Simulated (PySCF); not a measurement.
**Run report: AlH3Br (charge −1), single-point calculation**

AlH3Br, charge −1, computed with PBE/STO-3G, RKS (PySCF 2.14.0).

A bond length was changed on purpose from its optimised value.

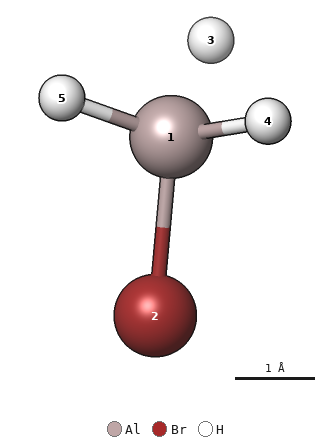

Fig. 1: The structure (ball-and-stick view, seen at an oblique angle; atoms are numbered from 1 in the order of the input). Sticks mark near contacts. Bond lengths as drawn: Al–Br 2.30 Å and Al–H 1.60 Å.

Input file (run.py):
```python
from pyscf import gto, dft

mol = gto.M(
    atom=[
    ('Al', (0.094122, -1.192835, 0.334281)),
    ('Br', (-1.332358, -1.170835, 2.143961)),
    ('H', (0.134100, 1.487580, -0.738230)),
    ('H', (-0.501298, -2.249905, -0.714849)),
    ('H', (1.534362, -1.639185, 0.881521)),
],
    spin=0,
    verbose=4,
    max_memory=1860,
    basis='sto-3g',
    charge=-1,
)

mf = dft.RKS(mol)
mf.xc = 'pbe'
mf.conv_tol = 1e-10
mf.grids.level = 5
mf.kernel()
if not mf.converged:
    mf = mf.newton().run(mf.mo_coeff, mf.mo_occ)

etot = mf.e_tot
print('E = %.10f Eh' % etot)
```

Run as:
```bash
OMP_NUM_THREADS=1 python run.py
```

Output:
```
PySCF version 2.14.0

[INPUT] num. atoms = 5
[INPUT] num. electrons = 52
[INPUT] charge = -1
[INPUT] spin (= nelec alpha-beta = 2S) = 0
[INPUT] symmetry False subgroup None
[INPUT] Mole.unit = angstrom
[INPUT] Symbol           X                Y                Z      unit          X                Y                Z       unit  Magmom
[INPUT]  1 Al     0.094122000000  -1.192835000000   0.334281000000 AA    0.177864802296  -2.254131461796   0.631699538646 Bohr   0.0
[INPUT]  2 Br    -1.332358000000  -1.170835000000   2.143961000000 AA   -2.517791719873  -2.212557487055   4.051499111749 Bohr   0.0
[INPUT]  3 H      0.134100000000   1.487580000000  -0.738230000000 AA    0.253412273304   2.811118788380  -1.395052516938 Bohr   0.0
[INPUT]  4 H     -0.501298000000  -2.249905000000  -0.714849000000 AA   -0.947315926792  -4.251704256290  -1.350868830419 Bohr   0.0
[INPUT]  5 H      1.534362000000  -1.639185000000   0.881521000000 AA    2.899523955940  -3.097610717495   1.665833263053 Bohr   0.0

nuclear repulsion = 132.044574284271
number of shells = 16
number of NR pGTOs = 90
number of NR cGTOs = 30
basis = sto-3g
ecp = {}

******** <class 'pyscf.dft.rks.RKS'> ********
method = RKS
initial guess = minao
damping factor = 0
level_shift factor = 0
DIIS = <class 'pyscf.scf.diis.CDIIS'>
diis_start_cycle = 1
diis_space = 8
diis_damp = 0
SCF conv_tol = 1e-10
SCF conv_tol_grad = None
SCF max_cycles = 50
direct_scf = True
direct_scf_tol = 1e-13
XC library pyscf.dft.libxc version 7.0.0
    S. Lehtola, C. Steigemann, M. J.T. Oliveira, and M. A.L. Marques.,  SoftwareX 7, 1–5 (2018)
XC functionals = pbe
    J. P. Perdew, K. Burke, and M. Ernzerhof.,  Phys. Rev. Lett. 77, 3865 (1996)
    J. P. Perdew, K. Burke, and M. Ernzerhof.,  Phys. Rev. Lett. 78, 1396 (1997)
    J. P. Perdew, K. Burke, and M. Ernzerhof.,  Phys. Rev. Lett. 77, 3865 (1996)
    J. P. Perdew, K. Burke, and M. Ernzerhof.,  Phys. Rev. Lett. 78, 1396 (1997)
radial grids:
    Treutler-Ahlrichs [JCP 102, 346 (1995); DOI:10.1063/1.469408] (M4) radial grids

becke partition: Becke, JCP 88, 2547 (1988); DOI:10.1063/1.454033
pruning grids: <function nwchem_prune>
grids dens level: 5
symmetrized grids: False
atomic radii adjust function: <function treutler_atomic_radii_adjust>
small_rho_cutoff = 0
Set gradient conv threshold to 1e-05
Initial guess from minao.
tot grids = 158408
init E= -2782.89331237559
  HOMO = -0.261706736720823  LUMO = -0.135214483150339  gap/eV = 3.44203
cycle= 1 E= -2786.40684642872  delta_E= -3.51  |g|= 0.39  |ddm|= 2.26
  HOMO = 0.1666146587075  LUMO = 0.371615023985363  gap/eV = 5.57834
cycle= 2 E= -2785.75252118066  delta_E= 0.654  |g|= 0.676  |ddm|= 3.25
  HOMO = 0.1392191211316  LUMO = 0.320086160363653  gap/eV = 4.92164
cycle= 3 E= -2786.42496339274  delta_E= -0.672  |g|= 0.227  |ddm|= 3.23
  HOMO = 0.201478041161641  LUMO = 0.311479896860468  gap/eV = 2.99330
cycle= 4 E= -2786.5022432192  delta_E= -0.0773  |g|= 0.124  |ddm|= 0.781
  HOMO = 0.149324881779082  LUMO = 0.296258727119793  gap/eV = 3.99827
cycle= 5 E= -2786.45471534938  delta_E= 0.0475  |g|= 0.209  |ddm|= 0.538
  HOMO = 0.152890759545513  LUMO = 0.294412247865584  gap/eV = 3.85100
cycle= 6 E= -2786.46060099963  delta_E= -0.00589  |g|=  0.2  |ddm|= 0.0552
  HOMO = 0.184284650081213  LUMO = 0.291195162990943  gap/eV = 2.90918
cycle= 7 E= -2786.50484121711  delta_E= -0.0442  |g|=  0.1  |ddm|=  0.5
  HOMO = 0.196697523076379  LUMO = 0.29183181236274  gap/eV = 2.58874
cycle= 8 E= -2786.51359265605  delta_E= -0.00875  |g|= 0.0183  |ddm|= 0.355
  HOMO = 0.194541472835955  LUMO = 0.292175715464498  gap/eV = 2.65676
cycle= 9 E= -2786.51361254169  delta_E= -1.99e-05  |g|= 0.017  |ddm|= 0.094
  HOMO = 0.195981414680648  LUMO = 0.292325055901897  gap/eV = 2.62164
cycle= 10 E= -2786.51383248996  delta_E= -0.00022  |g|= 0.000483  |ddm|= 0.0478
  HOMO = 0.1959387131623  LUMO = 0.292310645252516  gap/eV = 2.62241
cycle= 11 E= -2786.51383266263  delta_E= -1.73e-07  |g|= 7.55e-05  |ddm|= 0.00111
  HOMO = 0.195932113277018  LUMO = 0.29230963215275  gap/eV = 2.62257
cycle= 12 E= -2786.51383266691  delta_E= -4.29e-09  |g|= 3.91e-06  |ddm|= 0.000216
  HOMO = 0.195932217474192  LUMO = 0.2923096299799  gap/eV = 2.62256
cycle= 13 E= -2786.51383266692  delta_E= -1.23e-11  |g|= 2.41e-06  |ddm|= 4.05e-06
  HOMO = 0.195933375767794  LUMO = 0.292309696819245  gap/eV = 2.62253
```

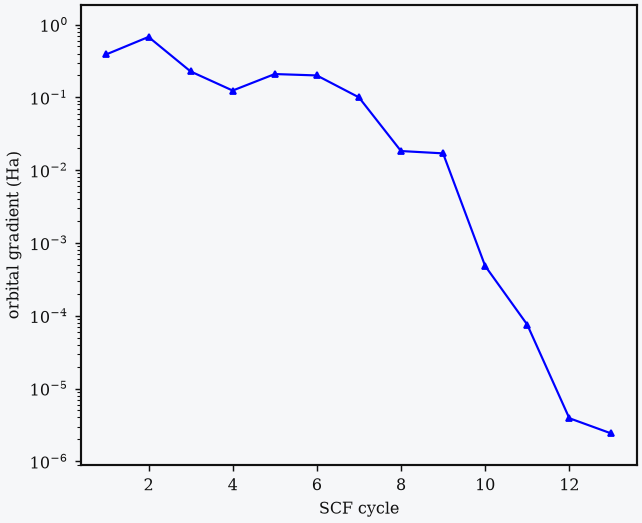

Fig. 2: Convergence of the self-consistent field: orbital gradient against the SCF cycle. The residual falls almost steadily, with no more than small rises.

```
Extra cycle  E= -2786.5138326668  delta_E= 1.28e-10  |g|= 1.33e-05  |ddm|= 4.2e-05
converged SCF energy = -2786.5138326668
E = -2786.5138326668 Eh
```

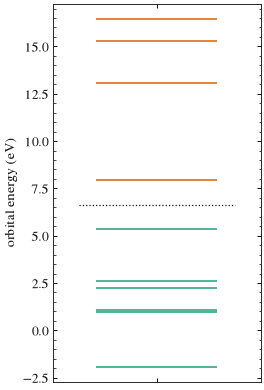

Fig. 3: Orbital energies near the frontier; the dotted line parts filled from empty levels, and levels within 0.02 eV of each other stand side by side. Highest filled 5.33 eV, lowest empty 7.95 eV, 2.62 eV apart.

Results in brief:

- outcome: converged
- total energy: −2786.513833 hartree
- basis functions: 30
- HOMO: 5.33 eV
- LUMO: 7.95 eV
- hardware: 1 thread of Arm Neoverse V2, 24 GiB of memory available, shared host
- wall time: 4.2 s
- peak memory: 0.24 GiB
